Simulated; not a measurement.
# Be2Si: trial inputs

The task: vary one input for Be2Si at random, run each variation, and where one fails, undo its changes one group at a time.

Computed with an electronic-structure code (DFT PBE, scalar-relativistic, plane waves, PAW for the reference; the trials change it, as their inputs show, unless a step's input says otherwise).

9 further runs of the same task are left out: 4 that didn't finish, 5 set aside as unsound or not needed.

### 1 Starting point

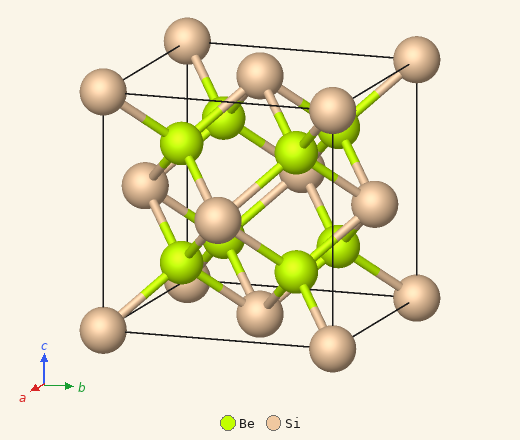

The starting structure, seen slightly off an axis (beryllium green, silicon light orange). Atoms on the faces are drawn again on the opposite ones. The cell drawn here is the conventional one.

Coordinates:

```cif
data_structure
_symmetry_space_group_name_H-M 'Fm-3m'
_symmetry_Int_Tables_number 225
_cell_length_a 5.2800
_cell_length_b 5.2800
_cell_length_c 5.2800
_cell_angle_alpha 90.000
_cell_angle_beta 90.000
_cell_angle_gamma 90.000
_cell_volume 147.20
loop_
_atom_site_label
_atom_site_type_symbol
_atom_site_symmetry_multiplicity
_atom_site_Wyckoff_symbol
_atom_site_fract_x
_atom_site_fract_y
_atom_site_fract_z
_atom_site_occupancy
Be1 Be 8 c 0.25000 0.25000 0.75000 1
Si1 Si 4 a 0.00000 0.00000 0.00000 1
```

The structure comes from the Materials Project (structure only); it is used as listed.

### 2 The reference input

input.yaml reads:

```yaml
crystal:
  lattice:
    - [0.0, 2.64, 2.64]
    - [2.64, 0.0, 2.64]
    - [2.64, 2.64, 0.0]
  atoms:
    - { symbol: Be, position: [0.75, 0.75, 0.75] }
    - { symbol: Be, position: [0.25, 0.25, 0.25] }
    - { symbol: Si, position: [0.0, 0.0, 0.0] }
basis:
  ecutwfc: 420
kpoints:
  mp_grid: { grid: [8, 8, 8] }
hamiltonian:
  xc: pbe
scf:
  occupations: { method: gaussian, width: 0.1 }
output:
  forces: true
  stress: true
  eigenvalues: true
```

It was run beforehand and gave: -273.5408 eV/atom at zero smearing, pressure 0.17 GPa, largest force 0.000 eV/Å, no gap on the mesh, in 6 SCF cycles and 1.8 s.

Settings here are deliberately varied, not converged. Energies are extrapolated to zero smearing. Many trials also carry a cap on SCF cycles, which stays when other changes are undone.

### 3 Trial 1

Changes to input.yaml since step 2:

```diff
@@ -12,3 +12,3 @@
 kpoints:
-  mp_grid: { grid: [8, 8, 8] }
+  mp_grid: { grid: [1, 2, 3], shift: [0.5, 0.5, 0] }
 hamiltonian:
@@ -17,2 +17,4 @@
   occupations: { method: gaussian, width: 0.1 }
+  max_iter: 30
+  convergence: { dr2_threshold: "1e-8 eV" }
 output:
```

Started as:

```
$ dft run input.yaml --threads 1 --pin off --max-ram 1331MiB --backend cpu --events-out ev --progress --plain --runs-dir out
```

Log:

```text
Warning: crystal.symmetry: narrowed to the stabiliser of the k-point mesh — unitary ops 48 → 2; excluded 46 operations that carry a point of the 1×2×3 mesh (shift [0.5, 0.5, 0]) off the mesh (the run samples exactly the mesh kpoints.mp_grid names, as under crystal.symmetry.detect: false, and its converged state has the mesh's symmetry, not the crystal's; ε∞, the Born charges and the force constants of a linear response (`dielectric:` by the response, `phonons.method: dfpt`) are averaged over those of the crystal's operations that the state keeps within a tolerance, where `mesh_tensors`, `unaveraged_element` or `gamma_mean_max_change_ev_ang2` stands beside them; a row that `dielectric.field_direction` solves alone is averaged likewise, with nothing beside; a Γ-centred mesh of equal divisions is mapped onto itself by every operation and keeps the whole group, as does a half-shifted one under kpoints.further_shifts: images)
Warning: output.stress: scf.convergence.dr2_threshold = 1e-8 eV is looser than the 3e-10 eV advised for a printed stress (1e-10 eV for each atom of the cell: 3). What an SCF threshold leaves in a stress goes as its square root, and in the free energy as the threshold itself, and one threshold admits the most on a small cell: of the crystals measured, under no hybrid functional and no lock of the moments, on runs that ended without the residual-converged pass, on stresses that held no estimate of that error, the worst erred by over 100 MPa in a component at 1e-7 eV an atom and by under 5 at 1e-10. Set scf.convergence.dr2_threshold to 3e-10 eV or tighter. The threshold is an SCF's pass mark: one that does not reach it within its budget of iterations ends unconverged, or closes short of it on a stop that the run arms, and scf.convergence.dr2_threshold's page says what that costs each kind of run
Warning: RAYON_NUM_THREADS=1 ignored (pool sized by the plan → 1); use --threads N
Engine: dft, x86_64-unknown-linux-gnu
Pseudopotentials: kind: paw
Pseudopotential: Be, paw, valence charge 2, recommended cutoff 420 eV (normal), Be.paw
Pseudopotential: Si, paw, valence charge 4, recommended cutoff 420 eV (normal), Si.paw
Functional definition: PBE
  parameter kappa = 0.804
  parameter beta = 0.06672455060314922
  exchange = pbe_x(kappa = kappa, mu = beta*pi^2/3)
  correlation = pbe_c(beta = beta)
Crystal: 3 atoms, lattice volume = 36.799 Å³
Basis set: ecut = 420 eV, 725 PW (Γ), exchange–correlation on 50×50×50 points (8 copies of the dense FFT grid, shifted against one another)
Bands: 8, of which v1, the nominal top of the filled ones, is band 4 counted from 1 (3 counted from 0)
Symmetry: 2 space group operations
k-points: 3 of 6
Non-local potential: Be, projectors of the file, l = 0: 2, l = 1: 2, l = 2: 1
Non-local potential: Si, projectors of the file, l = 0: 2, l = 1: 2, l = 2: 2
PAW form: soft (Blöchl's): semilocal exchange-correlation on the pseudo side does not see the compensation charge
PAW one-centre angular grid: Be, 110 points (default); XC on 64 Gauss nodes
PAW one-centre angular grid: Si, 110 points (default); XC on 64 Gauss nodes
Initial density: superposition of atomic densities (neutral atoms: chi_scale 0, normalization atom), corrected by the library's trained network
Initial wavefunctions: pseudopotential atomic-orbital guess
Functional: x = pbe(κ = 0.804, μ = 0.2195149727645171), c = pbe(β = 0.06672455060314922)
SCF iter   1: F=—  HF=-823.742127 eV  |F-HF|=—  |Δ(HF+E_count)|=         —  Δρ=1.15e-2  dr2=5.81e-2  ethr=1.77e-3  ⟨swp⟩=5.7  Hψ=205  notcnv=0
preconditioner: auto → none  [insulator: Δε(μ)=2.749 eV  Ē_g=9.540 eV  σ=0.100 eV  W_gap=1.00  n_scr=8 (ndim 8)  ℏωp=17.3 eV  f_vac=0.000  D(μ)=0.00/eV (n_scr^D=0)  ε∞_Penn≈4.3]
SCF iter   2: F=—  HF=-823.731233 eV  |F-HF|=—  |Δ(HF+E_count)|=   1.09e-2  Δρ=5.05e-3  dr2=8.99e-3  ethr=7.26e-4  ⟨swp⟩=1.0  Hψ=48  notcnv=0
SCF iter   3: F=—  HF=-823.730317 eV  |F-HF|=—  |Δ(HF+E_count)|=   9.16e-4  Δρ=7.15e-4  dr2=1.56e-4  ethr=1.12e-4  ⟨swp⟩=1.0  Hψ=24  notcnv=0
SCF iter   4: F=—  HF=-823.730334 eV  |F-HF|=—  |Δ(HF+E_count)|=   1.74e-5  Δρ=6.83e-5  dr2=1.52e-6  ethr=1.95e-6  ⟨swp⟩=2.0  Hψ=33  notcnv=0
SCF iter   5: F=—  HF=-823.730347 eV  |F-HF|=—  |Δ(HF+E_count)|=   1.24e-5  Δρ=1.30e-5  dr2=4.89e-8  ethr=1.90e-8  ⟨swp⟩=2.0  Hψ=35  notcnv=0
SCF iter   6: F=-823.730347 eV  HF=-823.730347 eV  |F-HF|=8.85e-10  |Δ(HF+E_count)|=   4.17e-8  Δρ=1.75e-6  dr2=8.92e-10  ethr=1.25e-10  ⟨swp⟩=5.3  Hψ=92  notcnv=0
SCF 1 converged in 6 iterations: F = -823.730347 eV  dr2 = 8.92e-10
SCF converged after 6 iterations
Free energy (F): -823.730347 eV
Harris-Foulkes:  -823.730347 eV  (|F-HF|=8.85e-10)
Internal energy: -823.730347 eV  (E = F + TS)
E sigma→0 (E₀):  -823.730347 eV
Fermi energy:    6.509930 eV
--- Per-component energies (eV) ---
  E_band       = 12.689854
  E_kinetic    = 74.964360
  E_local      = -18.183304  (includes V_loc(G=0)·N_el)
  E_nonlocal   = 35.759833
  E_hartree    = 6.260545
  E_xc         = -93.697081
  E_vxc        = -87.057895  (∫ρ·V_xc dr)
  E_paw        = -631.907958  (= ΣΔE_a)
  E_vpaw       = -5.314271  (= ΣTr[D̂ρ^β])
  E_aug_tail   = 0.000005  (compensation charges beyond the density's cutoff)
  E_ewald      = -196.926748
  E_smearing   = -0.000000  (= −TS)
  E_closure    = 0.000000  (closes the sum)
  Σ components = -823.730347   (vs F -823.730347, Δ=0.00e0)
--- Forces (eV/Å), atoms counted from 1 ---
  atom   1  Be    -0.11534480     0.04088717    -0.00169477
  atom   2  Be     0.11534480    -0.04088717     0.00169477
  atom   3  Si     0.00000000     0.00000000     0.00000000
  max |Σ_I F_I| component: 0.00e0 eV/Å
--- Stress (GPa, compression-positive) ---
      -22.939797       3.462058      -2.773274
        3.462058       3.590872       1.178243
       -2.773274       1.178242      -7.005292
  P = ⅓ Tr σ = -8.7847 GPa (-87.847 kbar)
--- Band table (eV) ---
  k-point 0: bands = ["-2.0729", "1.1506", "3.2434", "4.2794", "7.8837", "11.3093", "11.8340", "12.8609"]
  k-point 1: bands = ["-2.6217", "1.7331", "3.1786", "5.1362", "9.4267", "9.6422", "12.1318", "12.6908"]
  k-point 2: bands = ["-1.3110", "1.3819", "2.0640", "2.8730", "9.5047", "11.2911", "11.4327", "13.6444"]
```

It took 1.1 s on 1 thread of an x86-64 CPU, shared host; peak memory 0.27 GiB.

The run converges in 6 SCF iterations on 3 irreducible k-points: energy 1.04 eV per atom below the reference, pressure -8.78 GPa, largest force 0.122 eV/Å, gap between the k-points 2.75 eV. It warns that the mesh lowers the symmetry; that the typed SCF threshold is loose for the stress.

### 4 Trial 2

Changes to input.yaml since step 2:

```diff
@@ -10,5 +10,5 @@
 basis:
-  ecutwfc: 420
+  ecutwfc: high
 kpoints:
-  mp_grid: { grid: [8, 8, 8] }
+  mp_grid: { grid: [0, 4, 4] }
 hamiltonian:
@@ -17,2 +17,3 @@
   occupations: { method: gaussian, width: 0.1 }
+  max_iter: 53
 output:
```

Started as:

```
$ dft run input.yaml --threads 1 --pin off --max-ram 1331MiB --backend cpu --events-out ev --progress --plain --runs-dir out
```

Log:

```text
Error: YAML parse error: error: line 11 column 12: expected `<number> [<unit>]`, got `high`
  --> <input>:11:12
   |
 9 |     - { symbol: Si, position: [0.0, 0.0, 0.0] }
10 | basis:
11 |   ecutwfc: high
   |            ^ expected `<number> [<unit>]`, got `high`
12 | kpoints:
13 |   mp_grid: { grid: [0, 4, 4] }
   |
```

Run time: 0.07 s. Hardware: 1 thread, shared host; peak memory 0.05 GiB.

The program refuses the input.

### 5 Trial 2, with the wavefunction cutoff set back

Changes to input.yaml since step 4:

```diff
@@ -10,3 +10,3 @@
 basis:
-  ecutwfc: high
+  ecutwfc: 420
 kpoints:
```

Started as:

```
$ dft run input.yaml --threads 1 --pin off --max-ram 1331MiB --backend cpu --events-out ev --progress --plain --runs-dir out
```

Log:

```text
Error: invalid value for `kpoints.mp_grid.grid`: each dimension must be in 1..=255
```

Wall time 0.14 s (1 thread, shared host); peak memory 0.08 GiB.

The program refuses the input.

With the k-points set back no drawn change is left, and the reference run shows that this converges.

### 6 Trial 3

input.yaml reads:

```yaml
crystal:
  lattice:
    - [0.0, 2.64, 2.64]
    - [2.64, 0.0, 2.64]
    - [2.64, 2.64, 0.0]
  atoms:
    - { symbol: Be, position: [0.75, 0.75, 0.75] }
    - { symbol: Be, position: [0.25, 0.25, 0.25] }
    - { symbol: Si, position: [0.0, 0.0] }
basis:
  ecutwfc: 420
kpoints:
  mp_grid: { kspacing: 1.2 }
hamiltonian:
  xc: pbe
  dispersion: rvv10
scf:
  occupations: { method: gaussian, width: 0.1 }
  convergence: { dr2_threshold: "1e-5 eV" }
  max_iter: 83
output:
  forces: true
  stress: true
  eigenvalues: true
```

Started as:

```
$ dft run input.yaml --threads 1 --pin off --max-ram 1331MiB --backend cpu --events-out ev --progress --plain --runs-dir out
```

Log:

```text
Error: YAML parse error: error: line 9 column 21: invalid length 2, expected an array of length 3
  --> <input>:9:21
   |
 7 |     - { symbol: Be, position: [0.75, 0.75, 0.75] }
 8 |     - { symbol: Be, position: [0.25, 0.25, 0.25] }
 9 |     - { symbol: Si, position: [0.0, 0.0] }
   |                     ^ invalid length 2, expected an array of length 3
10 | basis:
11 |   ecutwfc: 420
   |
```

It took 0.05 s on 1 thread, shared host; peak memory 0.05 GiB.

The program refuses the input.

### 7 Trial 3, with the structure set back

Changes to input.yaml since step 6:

```diff
@@ -8,3 +8,3 @@
     - { symbol: Be, position: [0.25, 0.25, 0.25] }
-    - { symbol: Si, position: [0.0, 0.0] }
+    - { symbol: Si, position: [0.0, 0.0, 0.0] }
 basis:
```

Started as:

```
$ dft run input.yaml --threads 1 --pin off --max-ram 1331MiB --backend cpu --events-out ev --progress --plain --runs-dir out
```

Log:

```text
Error: inconsistent input (hamiltonian.dispersion, hamiltonian.xc): `dispersion: rvv10` has no transferable b for PBE exchange — Sabatini et al. (2013) fitted b=6.3 to rPW86, and the PBE refits of Peng & Perdew (2017) are task-dependent (b=6.6 S22 / b=10.0 layered). Use `xc: {exchange: rpw86, correlation: pbe}` for the original rVV10 or `xc: r2scan` for the r²SCAN+rVV10 pairing
```

Wall time 0.04 s (1 thread, shared host); peak memory 0.05 GiB.

The program refuses the input.

(Part 1 of 2 ends here.)
